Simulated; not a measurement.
Run report: KCl (charge −0.25), single-point calculation

KCl (2 atoms in the cell, total charge −0.25), computed with DFT PBE, scalar-relativistic, plane waves, PAW, no spin polarisation.

The structure derives from a Materials Project entry. Figures and captions count atoms from 1; the log counts them from 0 in places.

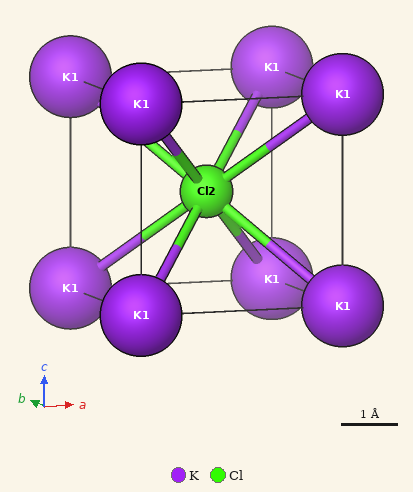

The input geometry (ball-and-stick view of the cell of the calculation, seen slightly off an axis; atoms are numbered from 1 in the order of the input). Near neighbours in the crystal (not all of them lie inside the picture): K has 8 Cl at 3.32 Å; Cl has 8 K at 3.32 Å.

Input file:
```yaml
crystal:
  lattice:
    - [3.839196, 0.0, 0.0]
    - [0.0, 3.839196, 0.0]
    - [0.0, 0.0, 3.839196]
  atoms:
    - { symbol: K, position: [0.0, 0.0, 0.0] }
    - { symbol: Cl, position: [0.5, 0.5, 0.5] }
total_charge: -0.25
basis:
  ecutwfc: 420
  fft_grid_basis: typed
kpoints:
  mp_grid: { grid: [8, 8, 8] }
hamiltonian:
  xc: pbe
  pseudopotentials: { kind: paw }
scf:
  occupations: { method: gaussian, width: 0.05 }
output:
  forces: true
  stress: true
  eigenvalues: true
  bader: true
  write_density: true
  volumetric_format: npy
```

Launch command:
```bash
dft run input.yaml --threads 1 --pin off --max-ram 2560MiB --backend cpu --events-out ev --progress --plain --runs-dir out
```

What the program printed:
```
Engine: dft, aarch64-unknown-linux-gnu
Pseudopotentials: kind: paw
Pseudopotential: K, paw, valence charge 9, recommended cutoff 420 eV (normal), K.paw
Pseudopotential: Cl, paw, valence charge 7, recommended cutoff 420 eV (normal), Cl.paw
Functional definition: PBE
  parameter kappa = 0.804
  parameter beta = 0.06672455060314922
  exchange = pbe_x(kappa = kappa, mu = beta*pi^2/3)
  correlation = pbe_c(beta = beta)
Crystal: 2 atoms, lattice volume = 56.588 Å³
Basis set: ecut = 420 eV, 1141 PW (Γ), exchange–correlation on 54×54×54 points (8 copies of the dense FFT grid, shifted against one another)
Bands: 13, of which v1, the nominal top of the filled ones, is band 8 counted from 1 (7 counted from 0)
Symmetry: 48 space group operations
Space group: Pm-3m (ITA 221), of the structure as read, at distance tolerance 3.8e-5 Å
k-points: 35 of 512
Non-local potential: K, projectors of the file, l = 0: 3, l = 1: 2, l = 2: 2
Non-local potential: Cl, projectors of the file, l = 0: 2, l = 1: 2, l = 2: 2
PAW form: soft (Blöchl's): semilocal exchange-correlation on the pseudo side does not see the compensation charge
PAW one-centre angular grid: K, 110 points (default); XC on 64 Gauss nodes
PAW one-centre angular grid: Cl, 110 points (default); XC on 64 Gauss nodes
Initial density: superposition of atomic densities (neutral atoms scaled as one to the charged cell's electrons: chi_scale 0, normalization atom), corrected by the library's trained network
Initial wavefunctions: pseudopotential atomic-orbital guess
Functional: x = pbe(κ = 0.804, μ = 0.2195149727645171), c = pbe(β = 0.06672455060314922)
SCF iter   1: F=—  HF=-2619.162539 eV  |F-HF|=—  |Δ(HF+E_count)|=         —  Δρ=1.61e-2  dr2=1.90e-1  ethr=1.77e-3  ⟨swp⟩=6.3  Hψ=2791  notcnv=0
preconditioner: auto → none  [insulator: Δε(μ)=0.182 eV  Ē_g=15.192 eV  σ=0.050 eV  W_gap=0.73  n_scr=6 (ndim 8)  ℏωp=18.6 eV  f_vac=0.011  D(μ)=0.60/eV (n_scr^D=0)  ε∞_Penn≈2.5]
SCF iter   2: F=—  HF=-2619.095868 eV  |F-HF|=—  |Δ(HF+E_count)|=   6.67e-2  Δρ=3.13e-3  dr2=6.99e-3  ethr=1.17e-3  ⟨swp⟩=2.2  Hψ=1135  notcnv=0  defer=24
SCF iter   3: F=—  HF=-2619.097670 eV  |F-HF|=—  |Δ(HF+E_count)|=   1.80e-3  Δρ=1.46e-3  dr2=9.44e-4  ethr=4.30e-5  ⟨swp⟩=2.0  Hψ=862  notcnv=0  defer=24
SCF iter   4: F=—  HF=-2619.098501 eV  |F-HF|=—  |Δ(HF+E_count)|=   8.31e-4  Δρ=4.92e-4  dr2=1.44e-4  ethr=5.81e-6  ⟨swp⟩=2.7  Hψ=761  notcnv=0  defer=24
SCF iter   5: F=—  HF=-2619.098510 eV  |F-HF|=—  |Δ(HF+E_count)|=   8.82e-6  Δρ=3.98e-5  dr2=6.04e-7  ethr=8.88e-7  ⟨swp⟩=2.8  Hψ=695  notcnv=0  defer=24
SCF iter   6: F=—  HF=-2619.098515 eV  |F-HF|=—  |Δ(HF+E_count)|=   5.66e-6  Δρ=5.35e-6  dr2=1.63e-8  ethr=6.15e-10  ⟨swp⟩=7.9  Hψ=2615  notcnv=0
SCF iter   7: F=-2619.098515 eV  HF=-2619.098515 eV  |F-HF|=1.28e-10  |Δ(HF+E_count)|=   4.39e-9  Δρ=3.83e-7  dr2=2.91e-11  ethr=1.00e-10  ⟨swp⟩=2.0  Hψ=1534  notcnv=0
SCF 1 converged in 7 iterations: F = -2619.098515 eV  dr2 = 2.91e-11
  greatest PAW one-centre occupation: 0.988 electrons in one spin orbital (limit 2), on the K atom at site 0 (counted from 0), in its partial waves of l = 0
```

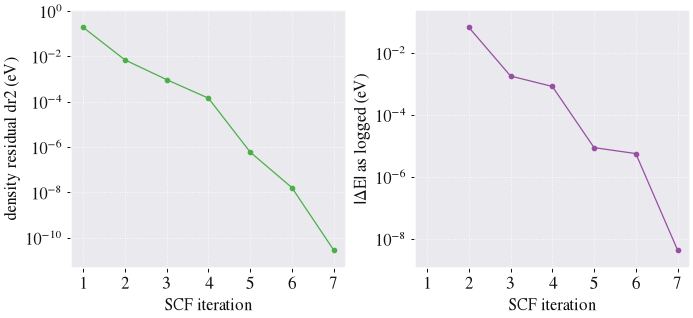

Convergence of the self-consistent field: density residual dr2 and size of the energy change against the SCF iteration. The residual falls at every step.

```
SCF converged after 7 iterations
Free energy (F): -2619.098515 eV
Harris-Foulkes:  -2619.098515 eV  (|F-HF|=1.28e-10)
Internal energy: -2619.097663 eV  (E = F + TS)
E sigma→0 (E₀):  -2619.098089 eV
Entropy (-TS):   -0.000852 eV (-0.426 meV/atom)
Fermi energy:    8.261822 eV
--- Per-component energies (eV) ---
  E_band       = -119.625975
  E_kinetic    = 418.396612
  E_local      = -760.113404  (includes V_loc(G=0)·N_el)
  E_nonlocal   = 41.782600
  E_hartree    = 248.294544
  E_xc         = -245.027978
  E_vxc        = -290.472747  (∫ρ·V_xc dr)
  E_paw        = -1441.218680  (= ΣΔE_a)
  E_vpaw       = -25.808258  (= ΣTr[D̂ρ^β])
  E_aug_tail   = 0.000088  (compensation charges beyond the density's cutoff)
  E_ewald      = -881.211446
  E_smearing   = -0.000852  (= −TS)
  E_closure    = 0.000000  (closes the sum)
  E_deformation_potential = -2.731755  (in the stress; not in F)
  Σ components = -2619.098515   (vs F -2619.098515, Δ=0.00e0)
--- Forces (eV/Å), atoms counted from 1 ---
  atom   1  K     -0.00000000    -0.00000000    -0.00000000
  atom   2  Cl     0.00000000     0.00000000    -0.00000000
  max |Σ_I F_I| component: 5.92e-31 eV/Å
--- Stress (GPa, compression-positive) ---
        0.961961      -0.000000       0.000000
       -0.000000       0.961961       0.000000
        0.000000       0.000000       0.961961
  P = ⅓ Tr σ = 0.9620 GPa (9.620 kbar)
--- Band table (eV; the first three rows and the last of 35) ---
  k-point 0: bands = ["-25.9314", "-10.5353", "-9.3209", "-9.3209", "-9.3209", "1.8271", "1.8271", "1.8271", "6.6372", "8.4452", "8.4452", "12.6173", "12.6173"]
  k-point 1: bands = ["-25.9286", "-10.5579", "-9.3164", "-9.3164", "-9.3045", "1.5270", "1.8264", "1.8264", "7.0059", "8.5728", "8.7592", "12.5533", "12.5533"]
  k-point 2: bands = ["-25.9217", "-10.6141", "-9.3053", "-9.3053", "-9.2608", "0.9235", "1.8242", "1.8242", "7.8628", "8.9400", "9.5061", "12.4489", "12.4489"]
  k-point 34: bands = ["-25.8765", "-10.1301", "-9.4959", "-9.4959", "-9.4959", "0.7018", "0.7018", "0.7018", "10.6179", "10.6179", "10.6179", "11.8545", "11.8545"]
--- Bader charges: 2 sites ---
  site symbol  charge [e]  shift [e]
     0      K      0.7309     0.0000
     1     Cl     -0.9809     0.0000
  estimated error of the sums over rays = 5.9e-5 e
```

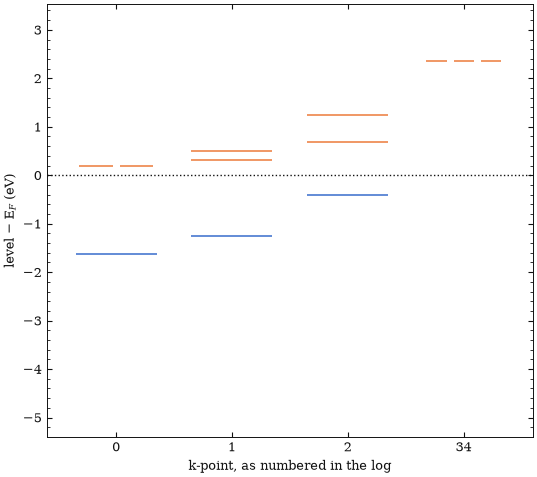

Kohn–Sham levels near the Fermi level (dotted) at the few k-points that the log prints; levels within 0.02 eV of each other stand side by side. The system is metallic on the full mesh.

Summary:

- outcome: converged
- space group (tolerance 0.01 Å): Pm-3m (221)
- electrons treated: 16.250
- free energy: −2619.0985 eV
- Fermi energy: 8.262 eV
- gap on the k-point mesh: none (metallic)
- pressure: 0.96 GPa
- largest force (length of the vector): under 0.001 eV/Å
- hardware: 1 thread of Arm Neoverse N1, 98 GiB of memory available, shared host
- wall time: 11 s
- peak memory: 0.29 GiB
